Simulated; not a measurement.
# Pt: symmetry broken, then relaxed, part 2 of 3

Aim: for Pt, disturb the structure and relax it again and break the symmetry and see whether a relaxation comes back.

DFT PBEsol, scalar-relativistic, plane waves, PAW. Earlier steps stand in the parts before.

## Step 6: The reference: the undisturbed cell on the scan's mesh

input.yaml reads:

```yaml
crystal:
  lattice:
    - [2.7251696198, 0.0, 0.0]
    - [-1.3625848099, 2.3600661203, 0.0]
    - [0.0, 0.0, 4.7068056324]
  atoms:
    - { symbol: Pt, position: [0.6666666667, 0.3333333333, 0.75] }
    - { symbol: Pt, position: [0.3333333333, 0.6666666667, 0.25] }
basis:
  ecutwfc: 420
kpoints:
  mp_grid: { grid: [12, 12, 8] }
hamiltonian:
  xc: pbesol
scf:
  occupations: { method: gaussian, width: 0.15 }
output:
  forces: true
  stress: true
  eigenvalues: true
  write_density: true
  write_potential: true
  elf: true
  volumetric_format: npy
```

The run is started by

```
$ dft run input.yaml --threads 1 --pin off --max-ram 2560MiB --backend cpu --events-out ev --progress --plain --runs-dir out
```

Log:

```text
Warning: RAYON_NUM_THREADS=1 ignored (pool sized by the plan → 1); use --threads N
Engine: dft, x86_64-unknown-linux-gnu
Pseudopotentials: kind: paw
Pseudopotential: Pt, paw, valence charge 18, recommended cutoff 420 eV (normal), Pt.paw
Functional definition: PBEsol
  exchange = pbesol_x
  correlation = pbesol_c
Crystal: 2 atoms, lattice volume = 30.272 Å³
Basis set: ecut = 420 eV, 597 PW (Γ), exchange–correlation on 40×40×64 points (8 copies of the dense FFT grid, shifted against one another)
Bands: 22, of which v1, the nominal top of the filled ones, is band 18 counted from 1 (17 counted from 0)
Symmetry: 24 space group operations
Space group: P63/mmc (ITA 194), of the structure as read, at distance tolerance 3.1e-5 Å
k-points: 95 of 1152
Non-local potential: Pt, projectors of the file, l = 0: 3, l = 1: 2, l = 2: 2, l = 3: 1
PAW form: soft (Blöchl's): semilocal exchange-correlation on the pseudo side does not see the compensation charge
PAW frozen core: Pt, regenerated for the run's functional, and the local potential with it (the file was generated under x = pbe(κ = 0.804, μ = 0.2195149727645171), c = pbe(β = 0.06672455060314922))
PAW one-centre angular grid: Pt, 590 points (default); XC on 64 Gauss nodes
Initial density: superposition of atomic densities (neutral atoms: chi_scale 0, normalization atom), corrected by the library's trained network
Initial wavefunctions: pseudopotential atomic-orbital guess
Functional: x = pbesol(κ = 0.804, μ = 0.12345679012345678), c = pbesol(β = 0.046)
SCF iter   1: F=—  HF=-24767.536525 eV  |F-HF|=—  |Δ(HF+E_count)|=         —  Δρ=9.61e-3  dr2=1.70e-2  ethr=1.77e-3  ⟨swp⟩=4.9  Hψ=8015  notcnv=0
preconditioner: auto → Kerker (q_TF=auto, 2.808 Å⁻¹)  [metal: Δε(μ)=0.010 eV  Ē_g=9.397 eV  σ=0.150 eV  W_gap=0.04  n_scr=10 (ndim 8)  ℏωp=30.2 eV  f_vac=0.000  D(μ)=3.99/eV (n_scr^D=66)]
SCF iter   2: F=—  HF=-24767.534822 eV  |F-HF|=—  |Δ(HF+E_count)|=   1.70e-3  Δρ=4.77e-3  dr2=4.32e-3  ethr=4.72e-5  ⟨swp⟩=2.3  Hψ=3472  notcnv=0
SCF iter   3: F=—  HF=-24767.533893 eV  |F-HF|=—  |Δ(HF+E_count)|=   9.29e-4  Δρ=6.86e-4  dr2=8.02e-5  ethr=1.20e-5  ⟨swp⟩=2.0  Hψ=2965  notcnv=0
SCF iter   4: F=—  HF=-24767.533885 eV  |F-HF|=—  |Δ(HF+E_count)|=   7.82e-6  Δρ=1.13e-4  dr2=3.21e-6  ethr=2.23e-7  ⟨swp⟩=1.6  Hψ=2642  notcnv=0
SCF iter   5: F=—  HF=-24767.533885 eV  |F-HF|=—  |Δ(HF+E_count)|=   8.86e-8  Δρ=3.06e-5  dr2=1.77e-7  ethr=8.93e-9  ⟨swp⟩=1.9  Hψ=3449  notcnv=0
SCF iter   6: F=-24767.533885 eV  HF=-24767.533885 eV  |F-HF|=3.57e-9  |Δ(HF+E_count)|=   3.46e-8  Δρ=6.75e-6  dr2=1.06e-8  ethr=2.78e-10  ⟨swp⟩=7.2  Hψ=12088  notcnv=0
SCF 1 converged in 6 iterations: F = -24767.533885 eV  dr2 = 1.06e-8
SCF converged after 6 iterations
Free energy (F): -24767.533885 eV
Harris-Foulkes:  -24767.533885 eV  (|F-HF|=3.57e-9)
Internal energy: -24767.488145 eV  (E = F + TS)
E sigma→0 (E₀):  -24767.511015 eV
Entropy (-TS):   -0.045740 eV (-22.870 meV/atom)
Fermi energy:    23.084322 eV
--- Per-component energies (eV) ---
  E_band       = -266.869427
  E_kinetic    = 1276.112304
  E_local      = -2941.641467  (includes V_loc(G=0)·N_el)
  E_nonlocal   = 406.031558
  E_hartree    = 1089.839043
  E_xc         = -520.835826
  E_vxc        = -605.028050  (∫ρ·V_xc dr)
  E_paw        = -18632.694319  (= ΣΔE_a)
  E_vpaw       = -582.017247  (= ΣTr[D̂ρ^β])
  E_aug_tail   = 0.000378  (compensation charges beyond the density's cutoff)
  E_ewald      = -5444.873778
  E_core_change = 0.573962  (= ΣΔE_core)
  E_smearing   = -0.045740  (= −TS)
  E_closure    = 0.000000  (closes the sum)
  Σ components = -24767.533885   (vs F -24767.533885, Δ=0.00e0)
--- Forces (eV/Å), atoms counted from 1 ---
  atom   1  Pt     0.00000000    -0.00000000     0.00000000
  atom   2  Pt     0.00000000     0.00000000     0.00000000
  max |Σ_I F_I| component: 9.25e-18 eV/Å
--- Stress (GPa, compression-positive) ---
        0.265184       0.000000      -0.000000
        0.000000       0.265184      -0.000000
       -0.000000      -0.000000       0.016396
  P = ⅓ Tr σ = 0.1823 GPa (1.823 kbar)
--- Band table (eV; the first three rows and the last of 95) ---
  k-point 0: bands = ["-75.4200", "-75.3956", "-29.7087", "-29.4459", "-29.4459", "-29.3976", "-29.3976", "-29.3132", "12.8470", "15.5698", "18.8750", "19.4128", "19.4128", "19.8171", "19.8171", "21.1168", "21.1168", "22.1288", "22.8526", "22.8526", "28.0831", "38.0227"]
  k-point 1: bands = ["-75.4191", "-75.3965", "-29.6940", "-29.4440", "-29.4440", "-29.3994", "-29.3994", "-29.3286", "12.9877", "15.5534", "18.8368", "19.3901", "19.3901", "19.7736", "19.7736", "21.2260", "21.2260", "21.5158", "22.8246", "22.8246", "28.9478", "37.5853"]
  k-point 2: bands = ["-75.4164", "-75.3992", "-29.6519", "-29.4388", "-29.4388", "-29.4047", "-29.4047", "-29.3723", "13.3920", "15.4649", "18.7487", "19.3541", "19.3541", "19.6624", "19.6624", "20.3478", "21.5077", "21.5077", "22.7255", "22.7255", "30.8870", "37.1059"]
  k-point 94: bands = ["-75.3755", "-75.3755", "-29.7639", "-29.7639", "-29.7285", "-29.7285", "-29.4132", "-29.4132", "17.6116", "17.6116", "18.2468", "18.2468", "19.1581", "19.1581", "20.5110", "20.5110", "22.8980", "22.8980", "29.8067", "29.8067", "29.8843", "29.8843"]
```

It took 4.6 s on 1 thread of Oxide Virtual Turin-like (Zen 5), shared host; peak memory 0.37 GiB.

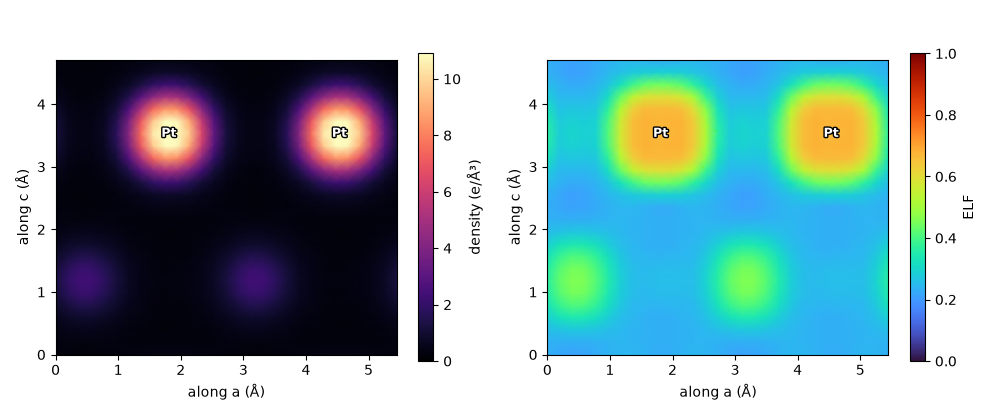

Density (left) and ELF (right) in a lattice plane of the grid's cell (edges 2.73 and 4.71 Å, at 0.333 of the third edge), which holds Pt. Only atoms in the plane are labelled. Both are smooth fields of the valence electrons: close to the nuclei they are not physical.

Reference values: F = -24767.5339 eV; pressure 0.18 GPa; largest force 0.000 eV/Å; gap on the mesh none (metal).

## Step 7: Breaking the symmetry

Atom 2 moved 0.45 Å. Displacements in the unstrained cell, with the mean shift removed:

```csv
atom,ux (Å),uy (Å),uz (Å)
Pt1,0.102,0.200,0.015
Pt2,-0.102,-0.200,-0.015
```

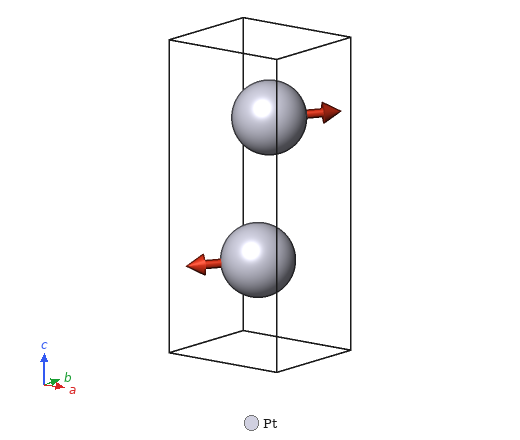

The displacements as arrows, enlarged. Each atom of the cell is drawn once.

## Step 8: Single point of the disturbed structure

input.yaml reads:

```yaml
crystal:
  lattice:
    - [2.7251696198, 0.0, 0.0]
    - [-1.3625848099, 2.3600661203, 0.0]
    - [0.0, 0.0, 4.7068056324]
  atoms:
    - { symbol: Pt, position: [0.7464460367, 0.4180904327, 0.7531772248] }
    - { symbol: Pt, position: [0.2535539633, 0.5819095673, 0.2468227752] }
basis:
  ecutwfc: 420
kpoints:
  mp_grid: { grid: [12, 12, 8] }
hamiltonian:
  xc: pbesol
scf:
  occupations: { method: gaussian, width: 0.15 }
output:
  forces: true
  stress: true
  eigenvalues: true
```

The run is started by

```
$ dft run input.yaml --threads 1 --pin off --max-ram 2560MiB --backend cpu --events-out ev --progress --plain --runs-dir out
```

Log, cut to the lines that bear on the results:

```text
Warning: RAYON_NUM_THREADS=1 ignored (pool sized by the plan → 1); use --threads N
[...]
Pseudopotentials: kind: paw
Pseudopotential: Pt, paw, valence charge 18, recommended cutoff 420 eV (normal), Pt.paw
Functional definition: PBEsol
[...]
Crystal: 2 atoms, lattice volume = 30.272 Å³
Basis set: ecut = 420 eV, 597 PW (Γ), exchange–correlation on 40×40×64 points (8 copies of the dense FFT grid, shifted against one another)
[...]
Entropy (-TS):   -0.028489 eV (-14.245 meV/atom)
Fermi energy:    23.095492 eV
[...]
--- Forces (eV/Å), atoms counted from 1 ---
  atom   1  Pt    -0.44994437     0.11165439    -0.41949419
  atom   2  Pt     0.44994437    -0.11165439     0.41949419
[...]
--- Stress (GPa, compression-positive) ---
        0.187377       1.613932       0.980052
        1.613931      -0.000297       0.418816
        0.980052       0.418816       5.966770
  P = ⅓ Tr σ = 2.0513 GPa (20.513 kbar)
--- Band table (eV; the first three rows and the last of 580) ---
[... band rows left out ...]
[...]
```

It took 14 s on 1 thread of Oxide Virtual Turin-like (Zen 5), shared host; peak memory 0.59 GiB.

(Part 2 of 3 ends here.)
